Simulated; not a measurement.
# CaMg: a line through an energy map, part 2 of 2

How does the energy of CaMg (Pm-3m, No. 221; 2 atoms in the cell) vary with amplitude of mode 4 (206 cm⁻¹), at equal normal strain along x, y and z = 0.00 %?

DFT PBEsol, scalar-relativistic, plane waves, PAW. The steps go on from the part before.

### 9 Changed: ecutwfc 400 eV, mp_grid.shift [0.5, 0.5, 0.5]

input.yaml reads:

```yaml
crystal:
  lattice:
    - [3.9237699168, 0.0, 0.0]
    - [0.0, 3.9237699168, 0.0]
    - [0.0, 0.0, 3.9237699168]
  atoms:
    - { symbol: Ca, position: [0.0086551396, 0.0, 0.0] }
    - { symbol: Mg, position: [0.4857280113, 0.5, 0.5] }
basis:
  ecutwfc: "400 eV"
kpoints:
  mp_grid: { grid: [12, 12, 12], shift: [0.5, 0.5, 0.5] }
hamiltonian:
  xc: pbesol
scf:
  occupations: { method: gaussian, width: 0.15 }
output:
  forces: true
  eigenvalues: true
  stress: true
```

Command:

```
$ dft run input.yaml --threads 1 --pin off --max-ram 2048MiB --backend cpu --events-out ev --progress --plain --runs-dir out
```

The program printed, cut to the lines that bear on the results:

```text
Warning: basis.ecutwfc = 400 eV is below the records' recommended 420 eV, and the density's cutoff is lower with it unless basis.ecutrho_ratio is high enough to keep the records' density cutoff: compare with a run at a higher cutoff
Warning: RAYON_NUM_THREADS=1 ignored (pool sized by the plan → 1); use --threads N
[...]
Pseudopotentials: kind: paw
Pseudopotential: Ca, paw, valence charge 10, recommended cutoff 420 eV (normal), Ca.paw
Pseudopotential: Mg, paw, valence charge 10, recommended cutoff 420 eV (normal), Mg.paw
Functional definition: PBEsol
[...]
Crystal: 2 atoms, lattice volume = 60.410 Å³
Basis set: ecut = 400 eV, 1045 PW (Γ), exchange–correlation on 54×54×54 points (8 copies of the dense FFT grid, shifted against one another)
Bands: 14, of which v1, the nominal top of the filled ones, is band 10 counted from 1 (9 counted from 0)
Symmetry: 8 space group operations
Space group: P4mm (ITA 99), of the structure as read, at distance tolerance 3.9e-5 Å
k-points: 126 of 1728 (time reversal used)
[...]
SCF iter   1: F=—  HF=-3705.964631 eV  |F-HF|=—  |Δ(HF+E_count)|=         —  Δρ=1.90e-3  dr2=1.95e-3  ethr=1.77e-3  ⟨swp⟩=5.6  Hψ=10540  notcnv=0
[...]
SCF iter   6: F=-3705.963860 eV  HF=-3705.963860 eV  |F-HF|=5.98e-9  |Δ(HF+E_count)|=   7.40e-9  Δρ=4.78e-6  dr2=1.35e-8  ethr=5.00e-10  ⟨swp⟩=5.1  Hψ=7904  notcnv=0
[...]
SCF converged after 6 iterations
Free energy (F): -3705.963860 eV
[...]
E sigma→0 (E₀):  -3705.954143 eV
Entropy (-TS):   -0.019433 eV (-9.717 meV/atom)
Fermi energy:    5.468585 eV
[...]
--- Forces (eV/Å), atoms counted from 1 ---
  atom   1  Ca    -0.21228661    -0.00000000     0.00000000
  atom   2  Mg     0.21230167     0.00000000     0.00000000
[...]
--- Stress (GPa, compression-positive) ---
        0.035703      -0.000000       0.000000
       -0.000000       0.115056       0.000000
        0.000000       0.000000       0.115056
  P = ⅓ Tr σ = 0.0886 GPa (0.886 kbar)
--- Band table (eV; the first three rows and the last of 126) ---
  k-point 0: bands = ["-69.9706", "-36.9125", "-36.9125", "-36.9124", "-35.7772", "-16.8396", "-16.8393", "-16.8393", "0.3172", "6.4484", "6.4486", "8.9696", "9.2132", "9.2217"]
[...]
```

Wall time 8.5 s (1 thread of Arm Neoverse V1, shared host); peak memory 0.37 GiB.

```
    run     ending  energy change  pressure (GPa)  gap (eV)  force (eV/Å)  cycles   time
 step 8  converged              0             0.1      0.00          0.21       6   18 s
variant  converged  -0.4 meV/atom             0.1      0.00          0.21       6  8.5 s
```

Changing the cutoff and k-point mesh hardly moves the energy: -0.4 meV/atom. Cost: 8.5 s against 18 s.

### 10 Point (−0.028 Å, 0.00 %)

input.yaml reads:

```yaml
crystal:
  lattice:
    - [3.9237699168, 0.0, 0.0]
    - [0.0, 3.9237699168, 0.0]
    - [0.0, 0.0, 3.9237699168]
  atoms:
    - { symbol: Ca, position: [0.0043275698, 0.0, 0.0] }
    - { symbol: Mg, position: [0.4928640056, 0.5, 0.5] }
basis:
  ecutwfc: 520.0
kpoints:
  mp_grid: { grid: [12, 12, 12] }
hamiltonian:
  xc: pbesol
scf:
  occupations: { method: gaussian, width: 0.15 }
output:
  forces: true
  stress: true
  eigenvalues: true
  write_density: true
  write_potential: true
  elf: true
  volumetric_format: npy
```

Command:

```
$ dft run input.yaml --threads 1 --pin off --max-ram 2048MiB --backend cpu --events-out ev --progress --plain --runs-dir out
```

The program printed, cut to the lines that bear on the results:

```text
Warning: RAYON_NUM_THREADS=1 ignored (pool sized by the plan → 1); use --threads N
[...]
[... 4 set-up lines as earlier in the session ...]
[...]
Crystal: 2 atoms, lattice volume = 60.410 Å³
Basis set: ecut = 520 eV, 1647 PW (Γ), exchange–correlation on 60×60×60 points (8 copies of the dense FFT grid, shifted against one another)
Bands: 14, of which v1, the nominal top of the filled ones, is band 10 counted from 1 (9 counted from 0)
[... 2 set-up lines as earlier in the session ...]
k-points: 196 of 1728 (time reversal used)
[...]
SCF iter   1: F=—  HF=-3705.971219 eV  |F-HF|=—  |Δ(HF+E_count)|=         —  Δρ=1.90e-3  dr2=1.98e-3  ethr=1.77e-3  ⟨swp⟩=5.7  Hψ=16520  notcnv=0
[...]
SCF iter   6: F=-3705.970297 eV  HF=-3705.970297 eV  |F-HF|=7.60e-9  |Δ(HF+E_count)|=   1.72e-9  Δρ=5.22e-6  dr2=1.44e-8  ethr=5.00e-10  ⟨swp⟩=9.1  Hψ=19588  notcnv=0
[...]
SCF converged after 6 iterations
Free energy (F): -3705.970297 eV
[...]
E sigma→0 (E₀):  -3705.961058 eV
Entropy (-TS):   -0.018478 eV (-9.239 meV/atom)
Fermi energy:    5.466684 eV
[...]
--- Forces (eV/Å), atoms counted from 1 ---
  atom   1  Ca    -0.10608831    -0.00000000     0.00000000
  atom   2  Mg     0.10609354     0.00000000     0.00000000
[...]
--- Stress (GPa, compression-positive) ---
        0.034751      -0.000000       0.000000
       -0.000000       0.054361       0.000000
        0.000000       0.000000       0.054361
  P = ⅓ Tr σ = 0.0478 GPa (0.478 kbar)
--- Band table (eV; the first three rows and the last of 196) ---
  k-point 0: bands = ["-69.9713", "-36.9132", "-36.9132", "-36.9132", "-35.7796", "-16.8398", "-16.8398", "-16.8398", "0.2613", "6.4756", "6.4757", "9.3768", "9.3768", "9.3813"]
[...]
```

Run time: 26 s. Hardware: 1 thread of Arm Neoverse V1, shared host; peak memory 0.5 GiB.

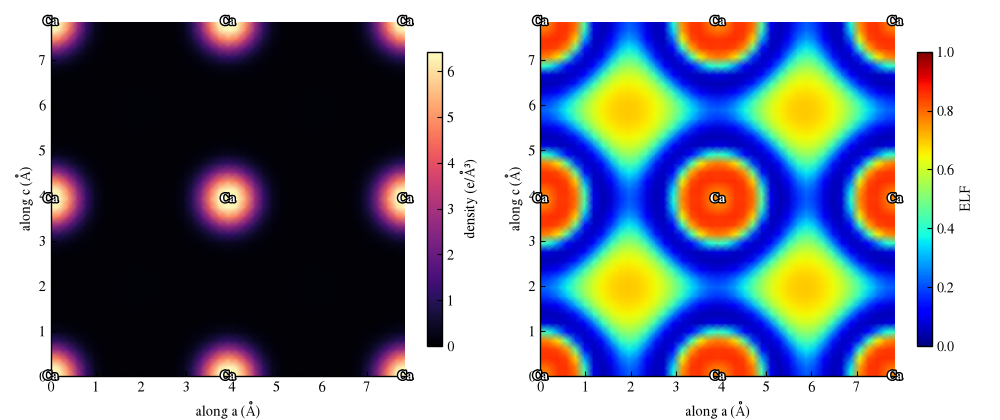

Density (left) and ELF (right) in a lattice plane of the grid's cell (edges 3.92 and 3.92 Å, at 0.000 of the third edge), which holds Ca. Only atoms in the plane are labelled. Both are smooth fields of the valence electrons: close to the nuclei they are not physical.

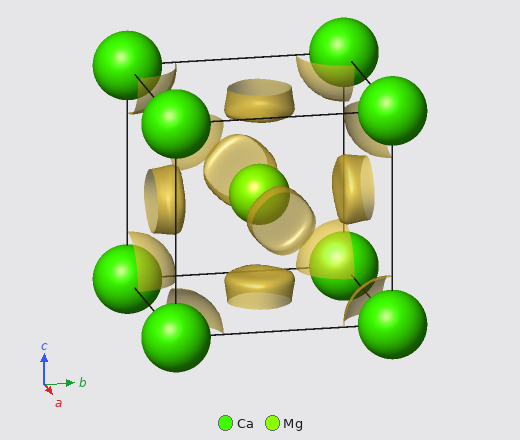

Surface of ELF = 0.65, drawn in one cell.

The highest ELF values outside the cores: 0.71 between the atoms, 1.7 Å from Mg.

Energy on the map's scale: 2.4 meV.

### 11 The line in numbers

The summary covers parts 1 to 2.

```
amplitude of mode 4 (206 cm⁻¹), largest displacement in the unstrained cell (Å)  step  energy (meV)  slope (meV per Å)  pressure (GPa)  largest force on an atom (eV/Å)
                                                                         −0.140     3            59               −842            0.36                             0.52
                                                                         −0.112     4            38               −677            0.24                             0.42
                                                                         −0.084     7            21               −509            0.15                             0.32
                                                                         −0.056     8            10               −340            0.09                             0.21
                                                                         −0.028    10           2.4               −170            0.05                             0.11
                                                                          0.000     –             0                  0            0.04                             0.00
                                                                          0.028     –           2.4                170            0.05                             0.11
                                                                          0.056     –            10                340            0.09                             0.21
                                                                          0.084     –            21                509            0.15                             0.32
                                                                          0.112     –            38                677            0.24                             0.42
                                                                          0.140     –            59                842            0.36                             0.52
```

Energies count from the relaxed high-symmetry cell. Rows without a step come from runs not printed here or follow by symmetry. Slopes come from the forces (and the stress, where the cell changes), not from differences of energies.

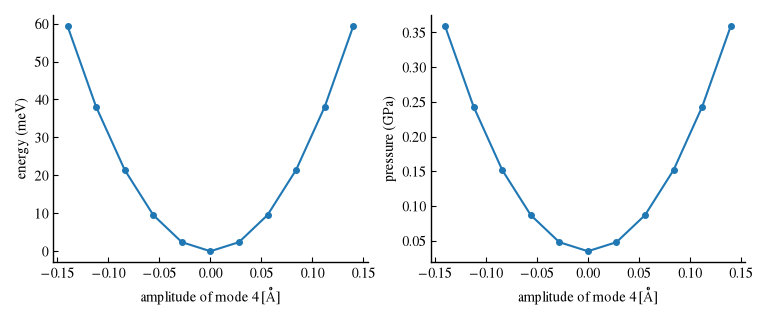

Energy and pressure along the line.

```
                                                                            run                       outcome
     step 5, run with occupations.method fixed, width left out (against step 4)  not converged, 60 SCF cycles
step 9, run with ecutwfc 400 eV, mp_grid.shift [0.5, 0.5, 0.5] (against step 8)                 -0.4 meV/atom
```

**Reading.** Along the line the energy is lowest at 0.000 Å, 0 meV from the zero. Energies and slopes round the minimum, fitted together, put the minimum at 0.0000 Å, with a curvature of about 6100 meV per Å². The highest point computed, at −0.140 Å, lies 59 meV above the lowest. This is one cut through a surface in two coordinates; it holds the lowest point sampled, which need not be a minimum. A rigid map gives upper bounds: relaxing the other coordinates can only lower a point.
